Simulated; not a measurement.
# Na3Ga: a listed cell, distorted in several ways

A set of self-consistent runs on Na3Ga under random distortions, further strains and shifts, distortions that keep the symmetry, other functionals, to map its energy surface near the listed cell.

Computed with an electronic-structure code (DFT PBEsol, scalar-relativistic, plane waves, PAW, unless a step's input says otherwise).

**1. The starting structure**

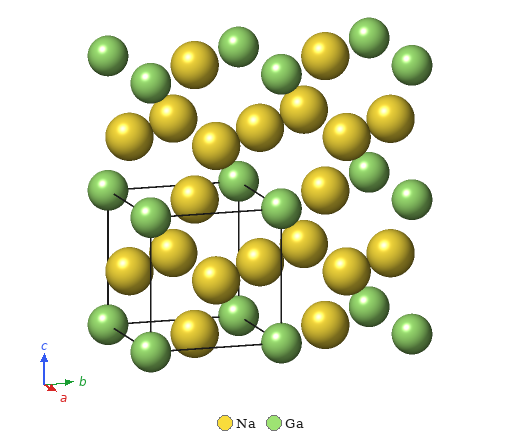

The starting structure, seen slightly off an axis (sodium yellow, gallium green). 1×2×2 cells are drawn. Atoms on the faces are drawn again on the opposite ones.

Coordinates:

```cif
data_structure
_symmetry_space_group_name_H-M 'P 1'
_symmetry_Int_Tables_number 1
_cell_length_a 4.8319
_cell_length_b 4.8319
_cell_length_c 4.8319
_cell_angle_alpha 90.000
_cell_angle_beta 90.000
_cell_angle_gamma 90.000
_cell_volume 112.81
loop_
_atom_site_label
_atom_site_type_symbol
_atom_site_fract_x
_atom_site_fract_y
_atom_site_fract_z
_atom_site_occupancy
Na1 Na 0.50000 0.00000 0.50000 1
Na2 Na 0.00000 0.50000 0.50000 1
Na3 Na 0.50000 0.50000 0.00000 1
Ga1 Ga 0.00000 0.00000 0.00000 1
```

The structure comes from the Materials Project (structure only).

**2. A distortion that keeps the symmetry**

Against the listed cell: strain xx, yy, zz, yz, xz, xy = +2.9, +2.9, +2.9, +0.0, +0.0, +0.0 %.

Input file input.yaml:

```yaml
crystal:
  lattice:
    - [4.9698867442, 0.0, 0.0]
    - [0.0, 4.9698867442, 0.0]
    - [0.0, 0.0, 4.9698867442]
  atoms:
    - { symbol: Na, position: [0.5, 0.0, 0.5] }
    - { symbol: Na, position: [0.0, 0.5, 0.5] }
    - { symbol: Na, position: [0.5, 0.5, 0.0] }
    - { symbol: Ga, position: [0.0, 0.0, 0.0] }
basis:
  ecutwfc: 420
kpoints:
  mp_grid: { grid: [10, 10, 10] }
hamiltonian:
  xc: pbesol
scf:
  occupations: { method: gaussian, width: 0.1 }
output:
  forces: true
  stress: true
  eigenvalues: true
```

Log, cut to the lines that bear on the results:

```text
Warning: RAYON_NUM_THREADS=1 ignored (pool sized by the plan → 1); use --threads N
[...]
Pseudopotentials: kind: paw
Pseudopotential: Na, paw, valence charge 9, recommended cutoff 420 eV (normal), Na.paw
Pseudopotential: Ga, paw, valence charge 13, recommended cutoff 420 eV (normal), Ga.paw
Functional definition: PBEsol
[...]
Crystal: 4 atoms, lattice volume = 122.755 Å³
Basis set: ecut = 420 eV, 2373 PW (Γ), exchange–correlation on 72×72×72 points (8 copies of the dense FFT grid, shifted against one another)
Bands: 24, of which v1, the nominal top of the filled ones, is band 20 counted from 1 (19 counted from 0)
Symmetry: 48 space group operations
Space group: Pm-3m (ITA 221), of the structure as read, at distance tolerance 5.0e-5 Å
k-points: 56 of 1000
[...]
SCF iter   1: F=—  HF=-8170.509609 eV  |F-HF|=—  |Δ(HF+E_count)|=         —  Δρ=2.74e-3  dr2=2.25e-2  ethr=1.77e-3  ⟨swp⟩=5.2  Hψ=5276  notcnv=0
[...]
SCF iter   7: F=-8170.500034 eV  HF=-8170.500034 eV  |F-HF|=3.76e-8  |Δ(HF+E_count)|=   5.52e-7  Δρ=7.41e-6  dr2=9.48e-8  ethr=2.50e-10  ⟨swp⟩=3.3  Hψ=5406  notcnv=0
[...]
SCF converged after 7 iterations
Free energy (F): -8170.500034 eV
[...]
E sigma→0 (E₀):  -8170.496594 eV
Entropy (-TS):   -0.006880 eV (-1.720 meV/atom)
Fermi energy:    2.949117 eV
[...]
--- Forces (eV/Å), atoms counted from 1 ---
  atom   1  Na     0.00000000    -0.00000000     0.00000000
  atom   2  Na     0.00000000    -0.00000000     0.00000000
  atom   3  Na     0.00000000     0.00000000     0.00000000
  atom   4  Ga     0.00000000    -0.00000000    -0.00000000
[...]
--- Stress (GPa, compression-positive) ---
       -1.407340       0.000000       0.000000
        0.000000      -1.407340       0.000000
        0.000000       0.000000      -1.407340
  P = ⅓ Tr σ = -1.4073 GPa (-14.073 kbar)
--- Band table (eV; the first three rows and the last of 56) ---
  k-point 0: bands = ["-49.5266", "-49.5221", "-49.5221", "-21.6507", "-21.6507", "-21.6507", "-21.5902", "-21.5902", "-21.5902", "-21.5882", "-21.5882", "-21.5882", "-11.8459", "-11.8459", "-11.8459", "-11.8448", "-11.8448", "-3.1401", "2.4988", "3.5794", "3.5794", "3.5794", "5.8642", "5.8642"]
[...]
```

Wall time 3.7 s (1 thread of an x86-64 CPU, shared host); peak memory 0.5 GiB.

**3. A change within the space group**

The change: strain xx, yy, zz, yz, xz, xy = +2.4, +2.4, +2.4, +0.0, +0.0, +0.0 %.

Changes to input.yaml since step 2:

```diff
@@ -2,5 +2,5 @@
   lattice:
-    - [4.9698867442, 0.0, 0.0]
-    - [0.0, 4.9698867442, 0.0]
-    - [0.0, 0.0, 4.9698867442]
+    - [4.9460653047, 0.0, 0.0]
+    - [0.0, 4.9460653047, 0.0]
+    - [0.0, 0.0, 4.9460653047]
   atoms:
@@ -22 +22,2 @@
   eigenvalues: true
+  populations: true
```

Log, cut to the lines that bear on the results:

```text
Warning: RAYON_NUM_THREADS=1 ignored (pool sized by the plan → 1); use --threads N
[...]
[... 4 set-up lines as earlier in the session ...]
[...]
Crystal: 4 atoms, lattice volume = 120.998 Å³
Basis set: ecut = 420 eV, 2373 PW (Γ), exchange–correlation on 72×72×72 points (8 copies of the dense FFT grid, shifted against one another)
Bands: 24, of which v1, the nominal top of the filled ones, is band 20 counted from 1 (19 counted from 0)
[... 1 set-up line as earlier in the session ...]
Space group: Pm-3m (ITA 221), of the structure as read, at distance tolerance 4.9e-5 Å
k-points: 56 of 1000
[...]
SCF iter   1: F=—  HF=-8170.524091 eV  |F-HF|=—  |Δ(HF+E_count)|=         —  Δρ=2.74e-3  dr2=2.14e-2  ethr=1.77e-3  ⟨swp⟩=5.3  Hψ=5266  notcnv=0
[...]
SCF converged after 7 iterations
Free energy (F): -8170.514806 eV
[...]
E sigma→0 (E₀):  -8170.511424 eV
Entropy (-TS):   -0.006764 eV (-1.691 meV/atom)
Fermi energy:    3.029842 eV
[...]
--- Forces (eV/Å), atoms counted from 1 ---
  atom   1  Na     0.00000000    -0.00000000     0.00000000
  atom   2  Na     0.00000000    -0.00000000    -0.00000000
  atom   3  Na     0.00000000    -0.00000000     0.00000000
  atom   4  Ga     0.00000000    -0.00000000     0.00000000
[...]
--- Stress (GPa, compression-positive) ---
       -1.285265       0.000000       0.000000
        0.000000      -1.285265       0.000000
        0.000000       0.000000      -1.285265
  P = ⅓ Tr σ = -1.2853 GPa (-12.853 kbar)
--- Band table (eV; the first three rows and the last of 56) ---
[... band rows left out ...]
[...]
--- Löwdin populations: 4 sites ---
  site symbol       q [e]
     0     Na      8.5876
     1     Na      8.5876
     2     Na      8.5876
     3     Ga     14.1365
  spilling = 0.002515 (of n_electrons = 40.000000)
```

Run time: 4.5 s. Hardware: 1 thread of an x86-64 CPU, shared host; peak memory 0.48 GiB.

Per atom:

```csv
atom,Löwdin electrons
Na1,8.59
Na2,8.59
Na3,8.59
Ga4,14.14
```

**4. A distortion of lower symmetry**

The change: strain xx, yy, zz, yz, xz, xy = +2.0, -4.0, +2.0, +0.0, +0.0, +0.0 %; atoms moved by 0.25 Å root mean square, at most 0.35 Å.

Input file input.yaml:

```yaml
crystal:
  lattice:
    - [4.9294434483, 0.0, 0.0]
    - [0.0, 4.6395273483, 0.0]
    - [0.0, 0.0, 4.9294434483]
  atoms:
    - { symbol: Na, position: [0.5, 0.0, 0.5] }
    - { symbol: Na, position: [0.0, 0.4268298538, 0.5] }
    - { symbol: Na, position: [0.5, 0.5731701462, 0.0] }
    - { symbol: Ga, position: [0.0, 0.0, 0.0] }
basis:
  ecutwfc: 420
kpoints:
  mp_grid: { grid: [8, 8, 8] }
hamiltonian:
  xc: pbesol
scf:
  occupations: { method: gaussian, width: 0.1 }
output:
  forces: true
  stress: true
  eigenvalues: true
```

Log, cut to the lines that bear on the results:

```text
Warning: RAYON_NUM_THREADS=1 ignored (pool sized by the plan → 1); use --threads N
[...]
[... 4 set-up lines as earlier in the session ...]
[...]
Crystal: 4 atoms, lattice volume = 112.738 Å³
Basis set: ecut = 420 eV, 2171 PW (Γ), exchange–correlation on 72×64×72 points (8 copies of the dense FFT grid, shifted against one another)
Bands: 24, of which v1, the nominal top of the filled ones, is band 20 counted from 1 (19 counted from 0)
Symmetry: 8 space group operations
Space group: P-4m2 (ITA 115), of the structure as read, at distance tolerance 4.8e-5 Å
k-points: 75 of 512 (time reversal used)
[...]
SCF iter   1: F=—  HF=-8170.449285 eV  |F-HF|=—  |Δ(HF+E_count)|=         —  Δρ=2.84e-3  dr2=1.76e-2  ethr=1.77e-3  ⟨swp⟩=5.3  Hψ=7035  notcnv=0
[...]
SCF iter   8: F=-8170.441073 eV  HF=-8170.441073 eV  |F-HF|=2.18e-8  |Δ(HF+E_count)|=   4.37e-8  Δρ=3.53e-6  dr2=3.97e-8  ethr=2.50e-10  ⟨swp⟩=4.6  Hψ=5597  notcnv=0
[...]
SCF converged after 8 iterations
Free energy (F): -8170.441073 eV
[...]
E sigma→0 (E₀):  -8170.436121 eV
Entropy (-TS):   -0.009904 eV (-2.476 meV/atom)
Fermi energy:    3.458308 eV
[...]
--- Forces (eV/Å), atoms counted from 1 ---
  atom   1  Na     0.00000000     0.00000000     0.00000000
  atom   2  Na    -0.00000000     0.32822455     0.00000000
  atom   3  Na    -0.00000000    -0.32822455    -0.00000000
  atom   4  Ga    -0.00000000     0.00000000     0.00000000
[...]
--- Stress (GPa, compression-positive) ---
       -0.287831       0.000000       0.000000
        0.000000      -0.182084       0.000000
        0.000000       0.000000      -0.287831
  P = ⅓ Tr σ = -0.2526 GPa (-2.526 kbar)
--- Band table (eV; the first three rows and the last of 75) ---
[... band rows left out ...]
[...]
```

Run time: 7.6 s. Hardware: 1 thread of an x86-64 CPU, shared host; peak memory 0.49 GiB.

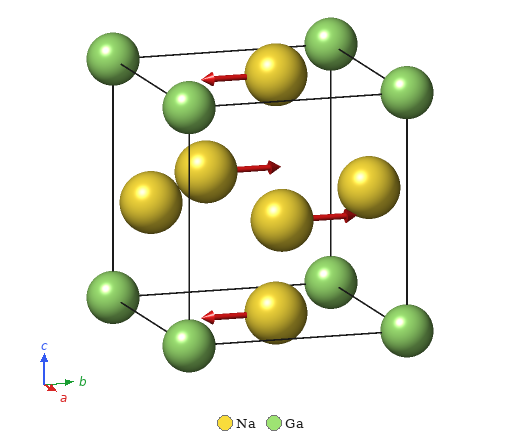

The distorted cell with the forces as red arrows; the longest stands for 0.33 eV/Å.

**5. Functional and cell changed: r2SCAN**

Against the listed cell: strain xx, yy, zz, yz, xz, xy = -3.2, -3.2, -3.2, +0.0, +0.0, +0.0 %.

Input file input.yaml:

```yaml
crystal:
  lattice:
    - [4.6772647606, 0.0, 0.0]
    - [0.0, 4.6772647606, 0.0]
    - [0.0, 0.0, 4.6772647606]
  atoms:
    - { symbol: Na, position: [0.5, 0.0, 0.5] }
    - { symbol: Na, position: [0.0, 0.5, 0.5] }
    - { symbol: Na, position: [0.5, 0.5, 0.0] }
    - { symbol: Ga, position: [0.0, 0.0, 0.0] }
basis:
  ecutwfc: 500
kpoints:
  mp_grid: { grid: [10, 10, 10] }
hamiltonian:
  xc: r2scan
scf:
  occupations: { method: gaussian, width: 0.1 }
output:
  forces: true
  stress: true
  eigenvalues: true
  populations: true
```

Log, cut to the lines that bear on the results:

```text
Warning: RAYON_NUM_THREADS=1 ignored (pool sized by the plan → 1); use --threads N
[...]
[... 1 set-up line as earlier in the session ...]
Pseudopotential: Na, paw, valence charge 9, recommended cutoff 500 eV (meta_gga), Na.paw
Pseudopotential: Ga, paw, valence charge 13, recommended cutoff 500 eV (meta_gga), Ga.paw
Functional definition: r2SCAN
[...]
Crystal: 4 atoms, lattice volume = 102.324 Å³
Basis set: ecut = 500 eV, 2553 PW (Γ), exchange–correlation on 144×144×144 points (64 copies of the dense FFT grid, shifted against one another)
Bands: 24, of which v1, the nominal top of the filled ones, is band 20 counted from 1 (19 counted from 0)
[... 1 set-up line as earlier in the session ...]
Space group: Pm-3m (ITA 221), of the structure as read, at distance tolerance 4.7e-5 Å
k-points: 56 of 1000
[...]
SCF converged after 8 iterations
Free energy (F): -8255.896484 eV
[...]
E sigma→0 (E₀):  -8255.893646 eV
Entropy (-TS):   -0.005675 eV (-1.419 meV/atom)
Fermi energy:    4.113981 eV
[...]
--- Forces (eV/Å), atoms counted from 1 ---
  atom   1  Na    -0.00000000    -0.00000000     0.00000000
  atom   2  Na     0.00000000     0.00000000     0.00000000
  atom   3  Na    -0.00000000    -0.00000000    -0.00000000
  atom   4  Ga    -0.00000000     0.00000000    -0.00000000
[...]
--- Stress (GPa, compression-positive) ---
        1.093534      -0.000000       0.000000
       -0.000000       1.093534       0.000000
        0.000000       0.000000       1.093534
  P = ⅓ Tr σ = 1.0935 GPa (10.935 kbar)
--- Band table (eV; the first three rows and the last of 56) ---
[... band rows left out ...]
[...]
--- Löwdin populations: 4 sites ---
  site symbol       q [e]
     0     Na      8.5204
     1     Na      8.5204
     2     Na      8.5204
     3     Ga     14.3248
  spilling = 0.002854 (of n_electrons = 40.000000)
```

Wall time 8.8 s (1 thread of an x86-64 CPU, shared host); peak memory 0.69 GiB.

Per atom:

```csv
atom,Löwdin electrons
Na1,8.52
Na2,8.52
Na3,8.52
Ga4,14.32
```

**6. A change within a subgroup**

What differs from the listed cell: strain xx, yy, zz, yz, xz, xy = +1.7, +1.7, +0.0, +2.0, -2.0, -1.0 %; atoms moved by 0.06 Å root mean square, at most 0.07 Å.

Input file input.yaml:

```yaml
crystal:
  lattice:
    - [4.9159623496, -0.0473046436, -0.0966387]
    - [-0.0473046436, 4.9159623496, 0.0966387]
    - [-0.0966387, 0.0966387, 4.8335778579]
  atoms:
    - { symbol: Na, position: [0.4997401095, 0.0124302371, 0.5047673889] }
    - { symbol: Na, position: [-0.0124302371, 0.5002598905, 0.5047673889] }
    - { symbol: Na, position: [0.5089134965, 0.4910865035, -0.0085929916] }
    - { symbol: Ga, position: [0.0037766311, -0.0037766311, -0.0009417861] }
basis:
  ecutwfc: 420
kpoints:
  mp_grid: { grid: [8, 8, 8] }
hamiltonian:
  xc: pbesol
scf:
  occupations: { method: gaussian, width: 0.1 }
output:
  forces: true
  stress: true
  eigenvalues: true
```

Log, cut to the lines that bear on the results:

```text
Warning: RAYON_NUM_THREADS=1 ignored (pool sized by the plan → 1); use --threads N
[...]
[... 4 set-up lines as earlier in the session ...]
[...]
Crystal: 4 atoms, lattice volume = 116.710 Å³
Basis set: ecut = 420 eV, 2281 PW (Γ), exchange–correlation on 72×72×72 points (8 copies of the dense FFT grid, shifted against one another)
Bands: 24, of which v1, the nominal top of the filled ones, is band 20 counted from 1 (19 counted from 0)
Symmetry: 2 space group operations
Space group: Cm (ITA 8), of the structure as read, at distance tolerance 4.9e-5 Å
k-points: 150 of 512 (time reversal used)
[...]
SCF iter   1: F=—  HF=-8170.517151 eV  |F-HF|=—  |Δ(HF+E_count)|=         —  Δρ=2.83e-3  dr2=2.16e-2  ethr=1.77e-3  ⟨swp⟩=5.2  Hψ=14011  notcnv=0
[...]
SCF iter   8: F=-8170.507945 eV  HF=-8170.507945 eV  |F-HF|=8.68e-9  |Δ(HF+E_count)|=  4.45e-10  Δρ=2.70e-6  dr2=1.99e-8  ethr=2.50e-10  ⟨swp⟩=4.1  Hψ=10794  notcnv=0
[...]
SCF converged after 8 iterations
Free energy (F): -8170.507945 eV
[...]
E sigma→0 (E₀):  -8170.501420 eV
Entropy (-TS):   -0.013050 eV (-3.263 meV/atom)
Fermi energy:    3.266593 eV
[...]
--- Forces (eV/Å), atoms counted from 1 ---
  atom   1  Na    -0.04381606    -0.12636739    -0.04219875
  atom   2  Na     0.12636739     0.04381606    -0.04219875
  atom   3  Na    -0.06966646     0.06966646     0.07663970
  atom   4  Ga    -0.01288230     0.01288230     0.00775505
[...]
--- Stress (GPa, compression-positive) ---
       -0.923416       0.178342       0.292615
        0.178342      -0.923416      -0.292615
        0.292615      -0.292615      -0.876299
  P = ⅓ Tr σ = -0.9077 GPa (-9.077 kbar)
--- Band table (eV; the first three rows and the last of 150) ---
[... band rows left out ...]
[...]
```

Wall time 15 s (1 thread of an x86-64 CPU, shared host); peak memory 0.63 GiB.

**7. A random distortion, cell strained**

Against the listed cell: strain xx, yy, zz, yz, xz, xy = +2.5, +2.4, +3.3, +0.1, -0.5, -1.0 %; atoms moved by 0.15 Å root mean square, at most 0.22 Å.

Input file input.yaml:

```yaml
crystal:
  lattice:
    - [4.9514770719, -0.04831935, -0.0258025329]
    - [-0.04831935, 4.9457753886, 0.0037689093]
    - [-0.0258025329, 0.0037689093, 4.9912922163]
  atoms:
    - { symbol: Na, position: [0.4965790103, 0.0001924695, 0.5057844321] }
    - { symbol: Na, position: [0.004298485, 0.5029387813, 0.5115026382] }
    - { symbol: Na, position: [0.5038493895, 0.5389616168, 0.0006788171] }
    - { symbol: Ga, position: [-0.0047268848, -0.0420928676, -0.0179658874] }
basis:
  ecutwfc: 420
kpoints:
  mp_grid: { grid: [8, 8, 8] }
hamiltonian:
  xc: pbesol
scf:
  occupations: { method: gaussian, width: 0.1 }
output:
  forces: true
  stress: true
  eigenvalues: true
```

Log, cut to the lines that bear on the results:

```text
Warning: RAYON_NUM_THREADS=1 ignored (pool sized by the plan → 1); use --threads N
[...]
[... 4 set-up lines as earlier in the session ...]
[...]
Crystal: 4 atoms, lattice volume = 122.216 Å³
Basis set: ecut = 420 eV, 2411 PW (Γ), exchange–correlation on 72×72×72 points (8 copies of the dense FFT grid, shifted against one another)
Bands: 24, of which v1, the nominal top of the filled ones, is band 20 counted from 1 (19 counted from 0)
Symmetry: 1 space group operations
Space group: P1 (ITA 1), of the structure as read, at distance tolerance 5.0e-5 Å
k-points: 260 of 512 (time reversal used)
[...]
SCF iter   1: F=—  HF=-8170.449917 eV  |F-HF|=—  |Δ(HF+E_count)|=         —  Δρ=2.78e-3  dr2=2.36e-2  ethr=1.77e-3  ⟨swp⟩=5.1  Hψ=24316  notcnv=0
[...]
SCF iter   8: F=-8170.440299 eV  HF=-8170.440299 eV  |F-HF|=1.79e-9  |Δ(HF+E_count)|=   1.17e-8  Δρ=2.83e-6  dr2=1.82e-8  ethr=2.50e-10  ⟨swp⟩=4.4  Hψ=19223  notcnv=0
[...]
SCF converged after 8 iterations
Free energy (F): -8170.440299 eV
[...]
E sigma→0 (E₀):  -8170.433581 eV
Entropy (-TS):   -0.013438 eV (-3.359 meV/atom)
Fermi energy:    2.998234 eV
[...]
--- Forces (eV/Å), atoms counted from 1 ---
  atom   1  Na     0.01683842     0.08470059    -0.04605012
  atom   2  Na    -0.03643292    -0.08570924    -0.07350577
  atom   3  Na    -0.03343834    -0.21365361     0.03559160
  atom   4  Ga     0.05303355     0.21464459     0.08395861
[...]
--- Stress (GPa, compression-positive) ---
       -1.056350       0.198270       0.056632
        0.198270      -1.119749       0.051005
        0.056632       0.051005      -1.261464
  P = ⅓ Tr σ = -1.1459 GPa (-11.459 kbar)
--- Band table (eV; the first three rows and the last of 260) ---
[... band rows left out ...]
[...]
```

It took 27 s on 1 thread of an x86-64 CPU, shared host; peak memory 0.83 GiB.

**8. A change within a subgroup**

Against the listed cell: strain xx, yy, zz, yz, xz, xy = +2.5, +2.5, -0.5, -1.6, -1.6, +0.4 %; atoms moved by 0.15 Å root mean square, at most 0.20 Å.

Input file input.yaml:

```yaml
crystal:
  lattice:
    - [4.9521052234, 0.0204874044, -0.0789538179]
    - [0.0204874044, 4.9521052234, -0.0789538179]
    - [-0.0789538179, -0.0789538179, 4.8071471734]
  atoms:
    - { symbol: Na, position: [0.5088478506, 0.0134238746, 0.4887681594] }
    - { symbol: Na, position: [-0.0134238746, 0.4911521494, 0.5112318406] }
    - { symbol: Na, position: [0.4746087399, 0.5253912601, 0.0] }
    - { symbol: Ga, position: [0.029967284, -0.029967284, 0.0] }
basis:
  ecutwfc: 420
kpoints:
  mp_grid: { grid: [8, 8, 8] }
hamiltonian:
  xc: pbesol
scf:
  occupations: { method: gaussian, width: 0.1 }
output:
  forces: true
  stress: true
  eigenvalues: true
```

Log, cut to the lines that bear on the results:

```text
Warning: RAYON_NUM_THREADS=1 ignored (pool sized by the plan → 1); use --threads N
[...]
[... 4 set-up lines as earlier in the session ...]
[...]
Crystal: 4 atoms, lattice volume = 117.824 Å³
Basis set: ecut = 420 eV, 2299 PW (Γ), exchange–correlation on 72×72×72 points (8 copies of the dense FFT grid, shifted against one another)
Bands: 24, of which v1, the nominal top of the filled ones, is band 20 counted from 1 (19 counted from 0)
[... 1 set-up line as earlier in the session ...]
Space group: C2 (ITA 5), of the structure as read, at distance tolerance 4.9e-5 Å
k-points: 150 of 512 (time reversal used)
[...]
SCF iter   1: F=—  HF=-8170.479813 eV  |F-HF|=—  |Δ(HF+E_count)|=         —  Δρ=2.80e-3  dr2=2.09e-2  ethr=1.77e-3  ⟨swp⟩=5.1  Hψ=14029  notcnv=0
[...]
SCF iter   8: F=-8170.470835 eV  HF=-8170.470835 eV  |F-HF|=2.75e-8  |Δ(HF+E_count)|=   4.38e-8  Δρ=3.75e-6  dr2=4.46e-8  ethr=2.50e-10  ⟨swp⟩=4.5  Hψ=11385  notcnv=0
[...]
SCF converged after 8 iterations
Free energy (F): -8170.470835 eV
[...]
E sigma→0 (E₀):  -8170.464564 eV
Entropy (-TS):   -0.012542 eV (-3.136 meV/atom)
Fermi energy:    3.207223 eV
[...]
--- Forces (eV/Å), atoms counted from 1 ---
  atom   1  Na    -0.00676755    -0.06275033     0.06589715
  atom   2  Na     0.06275033     0.00676755    -0.06589715
  atom   3  Na     0.13239297    -0.13239297     0.00000000
  atom   4  Ga    -0.18839172     0.18839172     0.00000000
[...]
--- Stress (GPa, compression-positive) ---
       -0.773898      -0.262554       0.316625
       -0.262554      -0.773898       0.316625
        0.316625       0.316625      -1.041786
  P = ⅓ Tr σ = -0.8632 GPa (-8.632 kbar)
--- Band table (eV; the first three rows and the last of 150) ---
[... band rows left out ...]
[...]
```

Run time: 16 s. Hardware: 1 thread of an x86-64 CPU, shared host; peak memory 0.64 GiB.

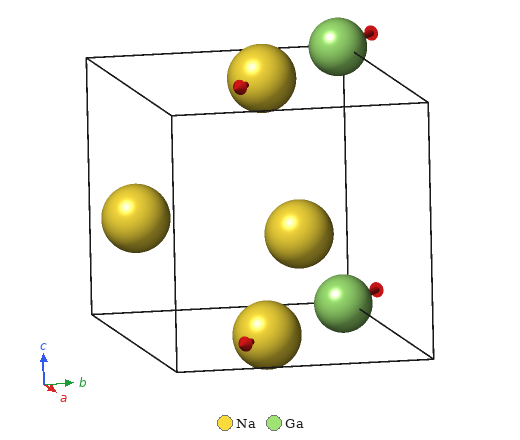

The distorted cell with the forces as red arrows; the longest stands for 0.27 eV/Å.

**9. Summary of results**

```
step                                  case  energy (meV/atom)  pressure (GPa)  largest force (eV/Å)  gap on the mesh (eV)
   2  a distortion that keeps the symmetry               +0.0            -1.4                  0.00                  0.00
   3       a change within the space group               -3.7            -1.3                  0.00                  0.00
   4        a distortion of lower symmetry             +15.1*            -0.3                  0.33                  0.00
   5   functional and cell changed: r2SCAN                n/a             1.1                  0.00                  0.00
   6            a change within a subgroup              -1.2*            -0.9                  0.14                  0.00
   7    a random distortion, cell strained             +15.8*            -1.1                  0.24                  0.00
   8            a change within a subgroup              +8.0*            -0.9                  0.27                  0.00
```

Energies are counted from step 2, with the smearing taken to zero; a star marks another k mesh, which can shift energies by itself, so starred rows don't rank against the others. Other atoms or functionals have another zero of energy (n/a). A gap of 0.00 means none on the mesh at this level.

What this shows: Among the distorted cells of the listed formula and level the largest force, 0.33 eV/Å, comes in step 4, shared by 2 atoms. The pressure is -0.3 GPa in the smallest cell and -1.4 GPa in the largest; between them shape and moved atoms count too. The distorted cells of the listed formula and level show no gap on the mesh.
